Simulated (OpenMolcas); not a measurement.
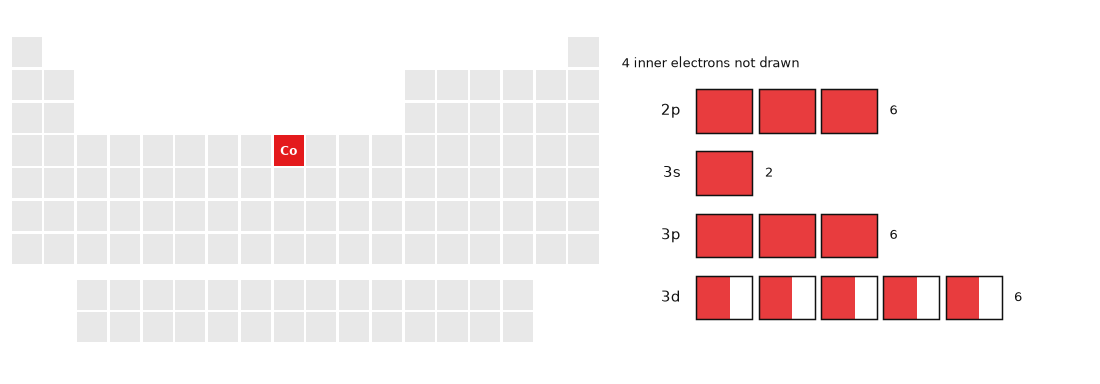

Left, the place of cobalt in the periodic table; right, the outer shells of the leading configuration of the lowest level: a box for each of the 2l + 1 orbitals, shaded by the share of the shell that is filled, with the electron count at the right.

Multiconfigurational calculation for Co³⁺ (part 1 of 2)

- system: Co³⁺, among 6 point charges of −1.5 e at 2.11 Å, tetragonal octahedron (D4h), axial distortion 1.08, whose field is part of the energies.
- method: state-averaged CASSCF, active space 6 electrons in the shell 3d, basis ANO-RCC-VDZP, DKH2 scalar Hamiltonian, spin-orbit coupling by RASSI with atomic mean-field integrals (OpenMolcas)

Input file:
```
&GATEWAY
Coord
1

Co 0.0 0.0 0.0
Basis=ANO-RCC-VDZP
Group=XYZ
NoMove
AngMom=0.0 0.0 0.0
AMFI
XField
3 Angstrom 0
2.110000 0.000000 0.000000 -1.500000
0.000000 2.110000 0.000000 -1.500000
0.000000 0.000000 2.278800 -1.500000
&SEWARD
&RASSCF
FileOrb=start.orb
Symmetry=1
Spin=5
nActEl=6 0 0
Inactive=3 6
Ras2=5 0
CIRoot=5 5 1
SDav=5
CIMx=300
Iter=120 100
PrWF=0.3
OrbListing=Nothing
MaxOrb=0
>>> COPY $Project.JobIph JOB001
&RASSCF
FileOrb=start.orb
Symmetry=1
Spin=3
nActEl=6 0 0
Inactive=3 6
Ras2=5 0
CIRoot=45 45 1
SDav=45
CIMx=300
Iter=120 100
PrWF=0.3
OrbListing=Nothing
MaxOrb=0
>>> COPY $Project.JobIph JOB002
&RASSCF
FileOrb=start.orb
Symmetry=1
Spin=1
nActEl=6 0 0
Inactive=3 6
Ras2=5 0
CIRoot=50 50 1
SDav=50
CIMx=300
Iter=120 100
PrWF=0.3
OrbListing=Nothing
MaxOrb=0
>>> COPY $Project.JobIph JOB003
&RASSI
NrOfJobIphs=3 5 45 50
1 2 3 4 5
1 2 3 4 5 6 7 8 9 10 11 12 13 14 15 16 17 18 19 20 21 22 23 24 25 26 27
28 29 30 31 32 33 34 35 36 37 38 39 40 41 42 43 44 45
1 2 3 4 5 6 7 8 9 10 11 12 13 14 15 16 17 18 19 20 21 22 23 24 25 26 27
28 29 30 31 32 33 34 35 36 37 38 39 40 41 42 43 44 45 46 47 48 49 50
IphNames
JOB001
JOB002
JOB003
EJob
SpinOrbit
DIPRint=1.0
SOCoupling=1000.0
Subsets=2
Property=9
'ANGMOM' 1 'ANGMOM' 2 'ANGMOM' 3 'MLTPL  1' 1 'MLTPL  1' 2 'MLTPL  1' 3
'AMFI' 1 'AMFI' 2 'AMFI' 3
SOProperty=3
'ANGMOM' 1 'ANGMOM' 2 'ANGMOM' 3
```

The file start.orb holds starting orbitals from an earlier step. A driver script formed the levels outside the program, from RASSI's spin-orbit matrix and the active-space energies, averaged over the components of each term or state.

Command:
```bash
OMP_NUM_THREADS=1 MOLCAS_MEM=1689 MOLCAS_PROJECT=a pymolcas a.inp > a.log  # once for each step of the input, in one work folder
```

Output (extracts):
```
--- SEWARD ---
Basis set label: CO.ANO-RCC...5S4P2D1F.

      Electronic valence basis set:
      ------------------
      Associated Effective Charge  27.000000 au
      Associated Actual Charge     27.000000 au
      Nuclear Model: Point charge

      Shell  nPrim  nBasis  Cartesian Spherical Contaminant
         s      21       5        X
         p      15       4        X
         d      10       2                 X
         f       6       1                 X
                  Relativistic Douglas-Kroll-Hess integrals:
                    - DKH order of Hamiltonian: 2
                    - DKH order of Properties : 0
                  Atomic mean-field integrals
--- RASSCF ---
Wave function specifications:
      -----------------------------

      Number of closed shell electrons          18
      Number of electrons in active shells       6
      Max number of holes in RAS1 space          0
      Max nr of electrons in RAS3 space          0
      Number of inactive orbitals                9
      Number of active orbitals                  5
      Number of secondary orbitals              20
      Spin quantum number                      2.0
      State symmetry                             1
Orbital specifications:
      -----------------------

      Symmetry species                           1   2
                                                ag  au
      Frozen orbitals                            0   0
      Inactive orbitals                          3   6
      Active orbitals                            5   0
      RAS1 orbitals                              0   0
      RAS2 orbitals                              5   0
      RAS3 orbitals                              0   0
      Secondary orbitals                         7  13
      Deleted orbitals                           0   0
      Number of basis functions                 15  19
      Number of CSFs                             5
      Number of root(s) required                 5
      Iter CI   SX   CI       RASSCF       Energy    max ROT     max BLB   max BLB  Level Ln srch  Step   QN
          iter iter root      energy       change     param      element    value   shift minimum  type update
 Nr of preliminary CI iterations:   1
      Total energies have been shifted. Add                -1000.00 au
        1   1    6    0  -396.11287487    0.00E+00  -1.74E-01*   8  15 1  5.03E-01*  0.00   0.00    SX    NO
        2   1    6    0  -396.39319050   -2.80E-01*  6.40E-02    6  12 2  3.54E-01*  0.27   0.00    SX    NO
        3   1    6    0  -396.43590738   -4.27E-02* -4.06E-02    5  11 2 -1.28E-01*  0.04   0.00    SX    NO
        4   1    6    0  -396.44392757   -8.02E-03* -2.53E-02    6  12 2  9.00E-02*  0.17   0.00    SX    NO
        5   1    5    0  -396.44776025   -3.83E-03*  9.26E-03    4  10 2 -5.40E-02*  0.09   0.63    QN   YES
        6   1    4    0  -396.44988545   -2.13E-03* -1.50E-04    4  10 2 -1.32E-03*  0.12   1.02    QN   YES
        7   1    3    0  -396.44988620   -7.47E-07* -8.27E-06    5  11 2 -6.46E-05   0.12   1.02    QN   YES
        8   1    3    0  -396.44988620   -1.71E-09  -4.16E-06    4  10 2 -5.39E-06   0.12   1.11    QN   YES
      Convergence after  8 iterations
        9   1    3    0  -396.44988620   -4.41E-11  -4.16E-06    6  10 1 -9.15E-07   0.12   1.11    QN   YES
      Natural orbitals and occupation numbers for root  1
      sym 1:   1.000000   2.000000   1.000000   1.000000   1.000000
      Natural orbitals and occupation numbers for root  2
      sym 1:   2.000000   1.000000   1.000000   1.000000   1.000000
      Natural orbitals and occupation numbers for root  3
      sym 1:   2.000000   1.000000   1.000000   1.000000   1.000000
::    RASSCF root number  1 Total energy:  -1396.45497095
::    RASSCF root number  2 Total energy:  -1396.45497095
::    RASSCF root number  3 Total energy:  -1396.45060464
::    RASSCF root number  4 Total energy:  -1396.44832103
::    RASSCF root number  5 Total energy:  -1396.44056341
--- RASSCF ---
Wave function specifications:
      -----------------------------

      Number of closed shell electrons          18
      Number of electrons in active shells       6
      Max number of holes in RAS1 space          0
      Max nr of electrons in RAS3 space          0
      Number of inactive orbitals                9
      Number of active orbitals                  5
      Number of secondary orbitals              20
      Spin quantum number                      1.0
      State symmetry                             1
Orbital specifications:
      -----------------------

      Symmetry species                           1   2
                                                ag  au
      Frozen orbitals                            0   0
      Inactive orbitals                          3   6
      Active orbitals                            5   0
      RAS1 orbitals                              0   0
      RAS2 orbitals                              5   0
      RAS3 orbitals                              0   0
      Secondary orbitals                         7  13
      Deleted orbitals                           0   0
      Number of basis functions                 15  19
      Number of CSFs                            45
      Number of root(s) required                45
      Iter CI   SX   CI       RASSCF       Energy    max ROT     max BLB   max BLB  Level Ln srch  Step   QN
          iter iter root      energy       change     param      element    value   shift minimum  type update
 Nr of preliminary CI iterations:   1
      Total energies have been shifted. Add                -1000.00 au
        1   1    5    0  -396.27059534    0.00E+00   9.47E-03    8  15 1 -2.17E-02*  0.12   0.00    SX    NO
        2   1    5    0  -396.27119909   -6.04E-04* -3.92E-03    5  10 2 -1.98E-02*  0.09   0.00    SX    NO
        3   1    5    0  -396.27131658   -1.17E-04*  2.89E-03    5  10 2  9.58E-03*  0.11   0.00    SX    NO
        4   1    5    0  -396.27136329   -4.67E-05*  1.81E-03    5  10 2 -6.70E-03*  0.10   0.00    SX    NO
        5   1    5    0  -396.27138227   -1.90E-05* -7.12E-04    5  10 2  4.25E-03*  0.10   0.61    QN   YES
        6   1    3    0  -396.27139601   -1.37E-05* -4.78E-06    8  15 1 -1.64E-05   0.10   1.01    QN   YES
        7   1    2    0  -396.27139601   -4.63E-10  -1.97E-07    6  11 2 -1.99E-06   0.10   1.03    QN   YES
      Convergence after  7 iterations
        8   1    2    0  -396.27139601   -2.27E-12  -1.97E-07    6  11 2 -3.14E-07   0.10   1.03    QN   YES
      Natural orbitals and occupation numbers for root  1
      sym 1:   1.647365   1.008918   1.513068   1.298778   0.531871
      Natural orbitals and occupation numbers for root  2
      sym 1:   1.513068   0.531871   1.298778   1.647365   1.008918
      Natural orbitals and occupation numbers for root  3
      sym 1:   1.563996   0.578058   1.563996   1.312873   0.981078
::    RASSCF root number  1 Total energy:  -1396.33999164
::    RASSCF root number  2 Total energy:  -1396.33999164
::    RASSCF root number  3 Total energy:  -1396.33835229
::    RASSCF root number  4 Total energy:  -1396.33649412
::    RASSCF root number  5 Total energy:  -1396.33646196
::    RASSCF root number  6 Total energy:  -1396.33646196
::    RASSCF root number  7 Total energy:  -1396.33292211
::    RASSCF root number  8 Total energy:  -1396.33207283
::    RASSCF root number  9 Total energy:  -1396.33207283
::    RASSCF root number 10 Total energy:  -1396.33137979
::    RASSCF root number 11 Total energy:  -1396.33076151
::    RASSCF root number 12 Total energy:  -1396.32250943
::    RASSCF root number 13 Total energy:  -1396.32250943
::    RASSCF root number 14 Total energy:  -1396.32097361
::    RASSCF root number 15 Total energy:  -1396.31682768
::    RASSCF root number 16 Total energy:  -1396.31552445
::    RASSCF root number 17 Total energy:  -1396.31552445
::    RASSCF root number 18 Total energy:  -1396.31406817
::    RASSCF root number 19 Total energy:  -1396.31387092
::    RASSCF root number 20 Total energy:  -1396.31373190
::    RASSCF root number 21 Total energy:  -1396.31373190
::    RASSCF root number 22 Total energy:  -1396.30653598
::    RASSCF root number 23 Total energy:  -1396.30631551
::    RASSCF root number 24 Total energy:  -1396.30631551
::    RASSCF root number 25 Total energy:  -1396.30260125
::    RASSCF root number 26 Total energy:  -1396.30146224
::    RASSCF root number 27 Total energy:  -1396.29885911
::    RASSCF root number 28 Total energy:  -1396.29884564
::    RASSCF root number 29 Total energy:  -1396.29884564
::    RASSCF root number 30 Total energy:  -1396.29837162
--- RASSCF ---
Wave function specifications:
      -----------------------------

      Number of closed shell electrons          18
      Number of electrons in active shells       6
      Max number of holes in RAS1 space          0
      Max nr of electrons in RAS3 space          0
      Number of inactive orbitals                9
      Number of active orbitals                  5
      Number of secondary orbitals              20
      Spin quantum number                      0.0
      State symmetry                             1
Orbital specifications:
      -----------------------

      Symmetry species                           1   2
                                                ag  au
      Frozen orbitals                            0   0
      Inactive orbitals                          3   6
      Active orbitals                            5   0
      RAS1 orbitals                              0   0
      RAS2 orbitals                              5   0
      RAS3 orbitals                              0   0
      Secondary orbitals                         7  13
      Deleted orbitals                           0   0
      Number of basis functions                 15  19
      Number of CSFs                            50
      Number of root(s) required                50
      Iter CI   SX   CI       RASSCF       Energy    max ROT     max BLB   max BLB  Level Ln srch  Step   QN
          iter iter root      energy       change     param      element    value   shift minimum  type update
 Nr of preliminary CI iterations:   1
      Total energies have been shifted. Add                -1000.00 au
        1   1    5    0  -396.18255067    0.00E+00  -3.93E-03    4  14 1  8.41E-03*  0.10   0.00    SX    NO
        2   1    5    0  -396.18269852   -1.48E-04*  1.74E-03    4  12 2 -9.99E-03*  0.09   0.00    SX    NO
        3   1    5    0  -396.18272866   -3.01E-05*  1.28E-03    4  12 2  4.98E-03*  0.09   0.00    SX    NO
        4   1    5    0  -396.18274092   -1.23E-05* -8.16E-04    4  12 2 -3.52E-03*  0.09   0.00    SX    NO
        5   1    4    0  -396.18274612   -5.20E-06* -3.25E-04    4  12 2  2.27E-03*  0.09   0.60    QN   YES
        6   1    2    0  -396.18275007   -3.95E-06*  1.41E-06    4  14 1  4.29E-06   0.09   1.00    QN   YES
        7   1    2    0  -396.18275007   -4.66E-11   9.46E-08    5  10 2 -7.99E-07   0.09   1.06    QN   YES
      Convergence after  7 iterations
        8   1    2    0  -396.18275007   -1.14E-12   9.46E-08    6  11 2 -9.95E-08   0.09   1.06    QN   YES
      Natural orbitals and occupation numbers for root  1
      sym 1:   1.816833   0.296700   1.800723   1.816833   0.268911
      Natural orbitals and occupation numbers for root  2
      sym 1:   0.415342   1.761129   1.179526   1.757524   0.886478
      Natural orbitals and occupation numbers for root  3
      sym 1:   1.761129   0.415342   1.757524   1.179526   0.886478
::    RASSCF root number  1 Total energy:  -1396.28657506
::    RASSCF root number  2 Total energy:  -1396.28322587
::    RASSCF root number  3 Total energy:  -1396.28322587
::    RASSCF root number  4 Total energy:  -1396.28242522
::    RASSCF root number  5 Total energy:  -1396.27928055
::    RASSCF root number  6 Total energy:  -1396.27928055
::    RASSCF root number  7 Total energy:  -1396.27824491
::    RASSCF root number  8 Total energy:  -1396.27629333
::    RASSCF root number  9 Total energy:  -1396.27496804
::    RASSCF root number 10 Total energy:  -1396.27227896
::    RASSCF root number 11 Total energy:  -1396.27044521
::    RASSCF root number 12 Total energy:  -1396.27044521
::    RASSCF root number 13 Total energy:  -1396.27038729
::    RASSCF root number 14 Total energy:  -1396.26957654
::    RASSCF root number 15 Total energy:  -1396.26739890
::    RASSCF root number 16 Total energy:  -1396.26739890
::    RASSCF root number 17 Total energy:  -1396.26552462
::    RASSCF root number 18 Total energy:  -1396.26470651
::    RASSCF root number 19 Total energy:  -1396.26432858
::    RASSCF root number 20 Total energy:  -1396.25994801
::    RASSCF root number 21 Total energy:  -1396.25952426
::    RASSCF root number 22 Total energy:  -1396.25952426
::    RASSCF root number 23 Total energy:  -1396.23494513
::    RASSCF root number 24 Total energy:  -1396.22676818
::    RASSCF root number 25 Total energy:  -1396.22235961
::    RASSCF root number 26 Total energy:  -1396.22235961
::    RASSCF root number 27 Total energy:  -1396.21749654
::    RASSCF root number 28 Total energy:  -1396.21357130
::    RASSCF root number 29 Total energy:  -1396.18766387
::    RASSCF root number 30 Total energy:  -1396.18766387
```

(Continued in part 2.) Outcome of the run: converged.

Timing: the OpenMolcas run behind this took 25 s on one thread of Intel Xeon Platinum 8488C (Sapphire Rapids). The host was shared with other jobs, which can slow a run.
